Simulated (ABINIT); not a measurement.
# Bands of MgO along high-symmetry lines

MgO (space group P6₃/mmc, No. 194), a = 3.486 Å and c = 4.178 Å. These bands were calculated in ABINIT with the LDA functional (a plane-wave cutoff of 1034 eV). Dots are the computed points. Zero is the top of the valence band.

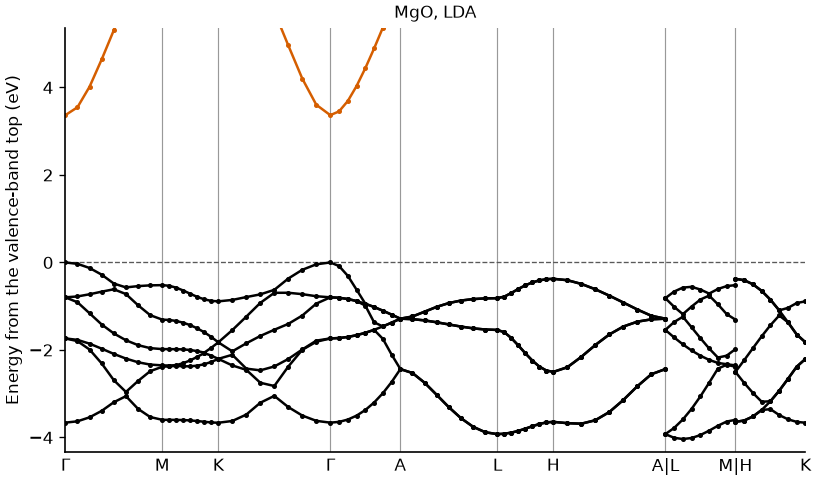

Both band edges lie at Γ on this path. The smallest gap on the path, 3.37 eV, is a vertical one to within 0.01 eV. The uppermost set of filled bands, six in number, spans 4.0 eV on these lines. Gaps from LDA tend to fall short of measured ones, often by a third or more. This is not the usual form of MgO, which has the space group Fm3̄m.

| point | highest filled (eV) | lowest empty (eV) | difference (eV) |
| --- | --- | --- | --- |
| Γ | 0.00 | 3.37 | 3.37 |
| M | −0.52 | 6.85 | 7.37 |
| K | −0.89 | 7.16 | 8.05 |
| A | −1.29 | 6.36 | 7.65 |
| L | −0.82 | 7.18 | 8.00 |
| H | −0.37 | 8.01 | 8.38 |

Some of these levels lie outside the frame of the plot.

Measured cost of this study's runs, whether or not they are used above (ABINIT, LDA, MgO, 4 atoms, cutoff 38 Ha), all on 4 MPI ranks of Arm Neoverse V2, shared host:

| run | k-mesh | wall time |
| --- | --- | --- |
| SCF | 6×6×6 | 18 s |
| bands | – | 19 s |

Each time is that of one step. Some steps read the files of earlier runs, which need not all be listed here.
